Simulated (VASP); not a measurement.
## Single-point calculation of CoO (part 1 of 3)

The run: single-point calculation of CoO (slab, 12 atoms in the cell). Method and program: Kohn-Sham DFT of a periodic cell, PBEsol, VASP PAW PBE potentials, recommended, spin-polarised (VASP 6.6.1).

The structure derives from an entry of the Crystallography Open Database. It belongs to a series of runs on one base structure; here: grid = ENCUT=280 k=4x4x1 vacuum=12 LDIPOL=True ISMEAR=1 SIGMA=0.1 EDIFF=1e-07.

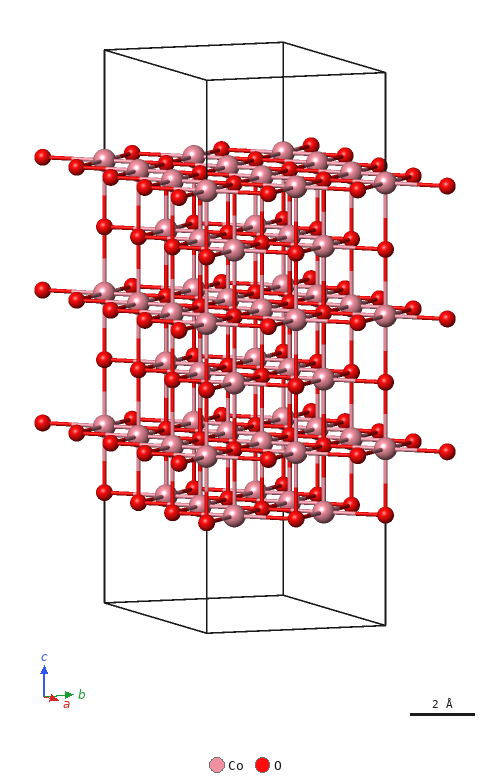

Fig. 1: The structure (ball-and-stick view of the 3 × 2 repeat of the cell, with the vacuum cut short, seen slightly off an axis; bonded neighbours outside the cell are drawn too). Near neighbours in the crystal (not all of them lie inside the picture): Co has 5 O at 2.11 to 2.13 Å; Co has 6 O at 2.11 to 2.13 Å; O has 5 Co at 2.11 to 2.13 Å; O has 6 Co at 2.11 to 2.13 Å.

**INCAR**
```
SYSTEM = CoO
  PREC = Accurate
  ENCUT = 280
  EDIFF = 1E-7
  ISMEAR = 1
  SIGMA = 0.1
  LREAL = .False.
  LASPH = .True.
  NELM = 120
  ALGO = Normal
  ISIF = 2
  LWAVE = .False.
  LCHARG = .False.
  ISPIN = 2
  MAGMOM = 2 2 2 2 2 2 0 0 0 0 0 0
  LORBIT = 11
  LMAXMIX = 4
  LDIPOL = .True.
  IDIPOL = 3
  DIPOL = 0.5 0.5 0.500
  GGA = PS
  NBANDS = 65
  LVHAR = .True.
  LVACPOTAV = .True.
```

**KPOINTS**
```
Automatic mesh
0
Gamma
  4 4 1
  0 0 0
```

**POSCAR**
```
CoO
1.0
    3.0160003058      0.0000000000      0.0000000000
    0.0000000000      3.0160003058      0.0000000000
    0.0000000000      0.0000000000     22.5362497745
Co O
6 6
Direct
    0.5000000000      0.5000000000      0.2662377308
    0.0000000000      0.0000000000      0.3597426385
    0.5000000000      0.5000000000      0.4532475462
    0.0000000000      0.0000000000      0.5467524538
    0.5000000000      0.5000000000      0.6402573615
    0.0000000000      0.0000000000      0.7337622692
    0.0000000000      0.0000000000      0.2662377308
    0.5000000000      0.5000000000      0.3597426385
    0.0000000000      0.0000000000      0.4532475462
    0.5000000000      0.5000000000      0.5467524538
    0.0000000000      0.0000000000      0.6402573615
    0.5000000000      0.5000000000      0.7337622692
```

Hardware: 1 thread of Intel Xeon (Granite Rapids), 128 GiB of memory available, shared host.

Command:
```bash
cat potpaw_PBE.64/Co/POTCAR potpaw_PBE.64/O/POTCAR > POTCAR
mpirun -np 1 vasp_std > vasp.out
```

**OSZICAR**
```
N       E                     dE             d eps       ncg     rms          rms(c)
DAV:   1     0.706993748665E+03    0.70699E+03   -0.28279E+04  1568   0.937E+02
DAV:   2     0.262806566728E+02   -0.68071E+03   -0.62173E+03  1663   0.298E+02
DAV:   3    -0.903912553977E+02   -0.11667E+03   -0.10971E+03  1766   0.136E+02
DAV:   4    -0.953273907713E+02   -0.49361E+01   -0.48715E+01  1768   0.316E+01
DAV:   5    -0.954422919891E+02   -0.11490E+00   -0.11462E+00  1872   0.462E+00    0.379E+01
DAV:   6    -0.106280986146E+03   -0.10839E+02   -0.14299E+02  2199   0.112E+02    0.691E+01
DAV:   7    -0.105856018791E+03    0.42497E+00   -0.70086E+01  1960   0.118E+02    0.626E+01
DAV:   8    -0.885536689759E+02    0.17302E+02   -0.16994E+01  2277   0.751E+01    0.441E+01
DAV:   9    -0.934644964619E+02   -0.49108E+01   -0.45462E+01  2231   0.621E+01    0.530E+01
DAV:  10    -0.928463531095E+02    0.61814E+00   -0.27211E+01  2191   0.389E+01    0.524E+01
DAV:  11    -0.877350263137E+02    0.51113E+01   -0.11327E+01  2134   0.320E+01    0.387E+01
DAV:  12    -0.822044155578E+02    0.55306E+01   -0.14988E+01  2046   0.280E+01    0.255E+01
DAV:  13    -0.814685204563E+02    0.73590E+00   -0.21429E+00  2083   0.146E+01    0.113E+01
DAV:  14    -0.822990978028E+02   -0.83058E+00   -0.10681E+00  1913   0.645E+00    0.831E+00
DAV:  15    -0.825354593215E+02   -0.23636E+00   -0.26365E-01  2024   0.418E+00    0.907E+00
DAV:  16    -0.824985169668E+02    0.36942E-01   -0.25430E-01  2058   0.280E+00    0.650E+00
DAV:  17    -0.826448202242E+02   -0.14630E+00   -0.56877E-02  1832   0.190E+00    0.604E+00
DAV:  18    -0.827438759913E+02   -0.99056E-01   -0.40803E-02  2051   0.125E+00    0.592E+00
DAV:  19    -0.827746450171E+02   -0.30769E-01   -0.90965E-03  1924   0.491E-01    0.576E+00
DAV:  20    -0.828610393290E+02   -0.86394E-01   -0.23036E-02  2212   0.101E+00    0.687E+00
DAV:  21    -0.829002458833E+02   -0.39207E-01   -0.72095E-02  2048   0.180E+00    0.599E+00
DAV:  22    -0.830193789680E+02   -0.11913E+00   -0.23644E-01  2132   0.272E+00    0.671E+00
DAV:  23    -0.830762501533E+02   -0.56871E-01   -0.72063E-02  2107   0.205E+00    0.456E+00
DAV:  24    -0.830350863979E+02    0.41164E-01   -0.36449E-02  2092   0.168E+00    0.364E+00
DAV:  25    -0.830382328353E+02   -0.31464E-02   -0.26136E-02  1936   0.140E+00    0.472E+00
DAV:  26    -0.830492494943E+02   -0.11017E-01   -0.12279E-02  2055   0.667E-01    0.522E+00
DAV:  27    -0.830662950921E+02   -0.17046E-01   -0.11941E-02  2181   0.800E-01    0.572E+00
DAV:  28    -0.831285811982E+02   -0.62286E-01   -0.34963E-02  2031   0.177E+00    0.467E+00
DAV:  29    -0.831945086133E+02   -0.65927E-01   -0.23393E-01  2146   0.376E+00    0.253E+00
DAV:  30    -0.832022864965E+02   -0.77779E-02   -0.30502E-02  1738   0.127E+00    0.184E+00
DAV:  31    -0.832072629211E+02   -0.49764E-02   -0.31241E-03  1829   0.401E-01    0.191E+00
DAV:  32    -0.832401639973E+02   -0.32901E-01   -0.81333E-02  2113   0.200E+00    0.295E+00
DAV:  33    -0.832300939969E+02    0.10070E-01   -0.59530E-03  1824   0.504E-01    0.271E+00
DAV:  34    -0.832271600618E+02    0.29339E-02   -0.67968E-03  2176   0.777E-01    0.242E+00
DAV:  35    -0.832295481338E+02   -0.23881E-02   -0.58722E-03  1962   0.659E-01    0.158E+00
DAV:  36    -0.832344038768E+02   -0.48557E-02   -0.28967E-03  2020   0.377E-01    0.108E+00
DAV:  37    -0.832390242456E+02   -0.46204E-02   -0.59254E-03  2096   0.627E-01    0.390E-01
DAV:  38    -0.832434913984E+02   -0.44672E-02   -0.19695E-03  2140   0.341E-01    0.462E-01
DAV:  39    -0.832405130439E+02    0.29784E-02   -0.66687E-04  1800   0.193E-01    0.419E-01
DAV:  40    -0.832396814756E+02    0.83157E-03   -0.18695E-04  2046   0.111E-01    0.363E-01
DAV:  41    -0.832389369438E+02    0.74453E-03   -0.76678E-05  2203   0.111E-01    0.275E-01
DAV:  42    -0.832421420267E+02   -0.32051E-02   -0.32345E-04  2073   0.163E-01    0.315E-01
DAV:  43    -0.832426957035E+02   -0.55368E-03   -0.26101E-04  1900   0.952E-02    0.192E-01
DAV:  44    -0.832422593565E+02    0.43635E-03   -0.49846E-05  1977   0.524E-02    0.132E-01
DAV:  45    -0.832414640652E+02    0.79529E-03   -0.46041E-05  2067   0.475E-02    0.142E-01
DAV:  46    -0.832414825420E+02   -0.18477E-04   -0.71916E-05  2025   0.641E-02    0.133E-01
DAV:  47    -0.832426088882E+02   -0.11263E-02   -0.19934E-04  2003   0.125E-01    0.440E-02
DAV:  48    -0.832449991602E+02   -0.23903E-02   -0.63147E-05  2031   0.491E-02    0.325E-02
DAV:  49    -0.832479876759E+02   -0.29885E-02   -0.40714E-05  1877   0.505E-02    0.253E-02
DAV:  50    -0.832492259219E+02   -0.12382E-02   -0.20220E-05  1831   0.278E-02    0.150E-02
DAV:  51    -0.832496581593E+02   -0.43224E-03   -0.10601E-05  1774   0.123E-02    0.117E-02
DAV:  52    -0.832498036927E+02   -0.14553E-03   -0.27405E-06  1714   0.102E-02    0.175E-02
DAV:  53    -0.832498671079E+02   -0.63415E-04   -0.30201E-06  1737   0.145E-02    0.133E-02
DAV:  54    -0.832498689392E+02   -0.18313E-05   -0.61363E-07  1614   0.767E-03    0.517E-03
DAV:  55    -0.832498698332E+02   -0.89400E-06   -0.17385E-07  1185   0.377E-03    0.441E-03
DAV:  56    -0.832498705658E+02   -0.73256E-06   -0.19682E-07  1261   0.404E-03    0.105E-03
DAV:  57    -0.832498707928E+02   -0.22701E-06   -0.70580E-08  1197   0.149E-03    0.103E-03
DAV:  58    -0.832498709395E+02   -0.14664E-06   -0.94978E-09  1133   0.944E-04    0.467E-04
DAV:  59    -0.832498710945E+02   -0.15506E-06   -0.43401E-09  1075   0.435E-04    0.441E-04
DAV:  60    -0.832498711808E+02   -0.86276E-07   -0.26101E-09  1109   0.366E-04
   1 F= -.83249871E+02 E0= -.83248719E+02  d E =-.345686E-02  mag=    17.2171
```

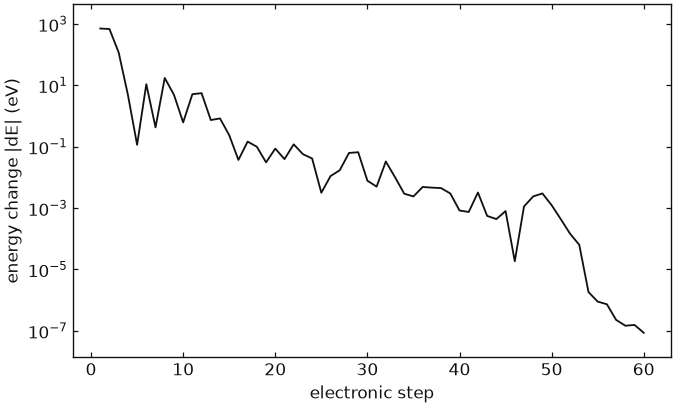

Fig. 2: Convergence of the self-consistent field: energy change |dE| against the electronic step. It takes 60 electronic steps. The density is held fixed in the first few steps, and dE rises again when its update begins.

**Parts of OUTCAR**
```
SYSTEM = CoO
   PREC = Accurate
   ENCUT = 280
   EDIFF = 1E-7
   ISMEAR = 1
   LREAL = .False.
   LASPH = .True.
   NELM = 120
   ISIF = 2
   ISPIN = 2
   LORBIT = 11
   GGA = PS

 Found      6 irreducible k-points:

 Following reciprocal coordinates:
            Coordinates               Weight
  0.000000  0.000000  0.000000      1.000000
  0.250000  0.000000  0.000000      4.000000
  0.500000  0.000000  0.000000      2.000000
  0.250000  0.250000  0.000000      4.000000
  0.500000  0.250000  0.000000      4.000000
  0.500000  0.500000  0.000000      1.000000
   k-points           NKPTS =      6   k-points in BZ     NKDIM =      6   number of bands    NBANDS=     65
   number of dos      NEDOS =    301   number of ions     NIONS =     12
   total plane-waves  NPLWV =  32256
   dimension x,y,z NGX =    16 NGY =   16 NGZ =  126
   dimension x,y,z NGXF=    32 NGYF=   32 NGZF=  252
   ions per type =               6   6
   NGX,Y,Z   is equivalent  to a cutoff of   8.82,  8.82,  9.29 a.u.
   NGXF,Y,Z  is equivalent  to a cutoff of  17.64, 17.64, 18.59 a.u.
 SYSTEM =  CoO
   PREC   = accura    normal or accurate (medium, high low for compatibility)
   ISTART =      0    job   : 0-new  1-cont  2-samecut
   ICHARG =      2    charge: 1-file 2-atom 10-const
   ISPIN  =      2    spin polarized calculation?
   LNONCOLLINEAR =      F non collinear calculations
   LSORBIT =      F    spin-orbit coupling
   LASPH  =      T    aspherical Exc in radial PAW
   ENCUT  =  280.0 eV  20.58 Ry    4.54 a.u.   4.11  4.11 30.75*2*pi/ulx,y,z
   NELM   =    120;   NELMIN=  2; NELMDL= -5     # of ELM steps
   EDIFF  = 0.1E-06   stopping-criterion for ELM
   LREAL  =      F    real-space projection
   EDIFFG = 0.1E-05   stopping-criterion for IOM
   NSW    =      0    number of steps for IOM
   IBRION =     -1    ionic relax: 0-MD 1-quasi-New 2-CG
   NFREE  =      0    steps in history (QN), initial steepest desc. (CG)
   ISIF   =      2    stress and relaxation
   ISYM   =      2    0-nonsym 1-usesym 2-fastsym
   POTIM  = 0.5000    time-step for ionic-motion
   TEBEG  =    0.0;   TEEND  =   0.0 temperature during run
   PSTRESS=    0.0 pullay stress
   NELECT =      90.0000    total number of electrons
   NUPDOWN=      -1.0000    fix difference up-down
   EMIN   =  10.00;   EMAX   =-10.00  energy-range for DOS
   EFERMI =   0.00;   METHOD = LEGACY
   ISMEAR =     1;   SIGMA  =   0.10  broadening in eV -4-tet -1-fermi 0-gaus
   EFERMI_NEDOS =   21; number of points for ismear=-14 and -15
   IALGO  =     38    algorithm
   IMIX   =      4    mixing-type and parameters
     AMIX     =   0.40;   BMIX     =  1.00
     AMIX_MAG =   1.60;   BMIX_MAG =  1.00
  volume/ion in A,a.u.               =      17.08       115.28
  Fermi-wavevector in a.u.,A,eV,Ry     =   1.244250  2.351291 21.063958  1.548157
  Thomas-Fermi vector in A             =   2.378525
   LORBIT       =     11    0 simple, 1 ext, 2 COOP (PROOUT), +10 PAW based schemes
   GGA     = PS    functional components
   LHFCALC =     F    Hartree Fock is set to
   AEXX    =    0.0000 exact exchange contribution
   IVDW    =     0    specifies the selected vdW correction
   LEPSILON=     F    determine dielectric tensor
   LRPA    =     F    only Hartree local field effects (RPA)
 spin polarized calculation
 Methfessel and Paxton  Order N= 1 SIGMA  =   0.10
  energy-cutoff  :      280.00
  volume of cell :      205.00
 maximum number of plane-waves:      2208
   NGX =  9   NGY =  9   NGZ = 61

 dipolmoment           0.000000      0.000000      0.000000 electrons x Angstroem

 number of electron      89.9999954 magnetization      17.2170574

 dipolmoment           0.000000      0.000000     -0.000000 electrons x Angstroem

 Free energy of the ion-electron system (eV)
  ---------------------------------------------------
  ext. energy  EPLUGINS =         0.00000000
  ---------------------------------------------------
  free energy    TOTEN  =       -83.24987118 eV

  energy without entropy =      -83.24641432  energy(sigma->0) =      -83.24871889

 E-fermi :   2.6687     XC(G=0):  -7.8372     alpha+bet : -7.8215

 val. band max:        2.6655885732   @ k =   0.2500   0.0000   0.0000
 cond. band min:       2.6769423565   @ k =   0.2500   0.0000   0.0000
 fundamental gap:      0.0113537833
 Fermi energy:         2.6687455333

 spin component 1

 k-point     1 :       0.0000    0.0000    0.0000
  band No.  band energies     occupation
      1     -17.7274      1.00000
      2     -17.4521      1.00000
      3     -17.1021      1.00000
      4     -16.7737      1.00000
      5     -16.4624      1.00000
      6     -16.4398      1.00000
      7      -4.4833      1.00000
      8      -4.3808      1.00000
      9      -3.8458      1.00000
     10      -3.0422      1.00000
     11      -2.1079      1.00000
     12      -1.9121      1.00000
     13      -1.9121      1.00000
     14      -1.8432      1.00000
     15      -1.8432      1.00000
     16      -1.6502      1.00000
     17      -1.6502      1.00000
     18      -1.3798      1.00000
     19      -1.3573      1.00000
     20      -1.3573      1.00000
     21      -1.2583      1.00000
     22      -1.2568      1.00000
     23      -1.0563      1.00000
     24      -0.9564      1.00000
     25      -0.9564      1.00000
     26      -0.8557      1.00000
     27      -0.6951      1.00000
     28      -0.6146      1.00000
     29      -0.5648      1.00000
     30      -0.5479      1.00000
     31      -0.4946      1.00000
     32      -0.4946      1.00000
     33      -0.4411      1.00000
     34      -0.4153      1.00000
     35      -0.3305      1.00000
     36      -0.2502      1.00000
     37      -0.2383      1.00000
     38      -0.0875      1.00000
     39      -0.0875      1.00000
     40       0.3249      1.00000
     41       0.3249      1.00000
     42       0.3689      1.00000
     43       0.4811      1.00000
     44       0.5935      1.00000
     45       0.5935      1.00000
     46       0.6338      1.00000
     47       0.6338      1.00000
     48       0.7465      1.00000
     49       0.7512      1.00000
     50       0.7512      1.00000
     51       0.7543      1.00000
     52       0.7928      1.00000
     53       0.7928      1.00000
     54       0.8452      1.00000
     55       3.3612     -0.00000
     56       3.7218     -0.00000
     57       4.8874      0.00000
```

Time and hardware: the PBEsol single point behind this (12 atoms in its input) took 2.4 min of wall time on one MPI rank of Intel Xeon 6975P-C (Granite Rapids). The machine was shared with other jobs.
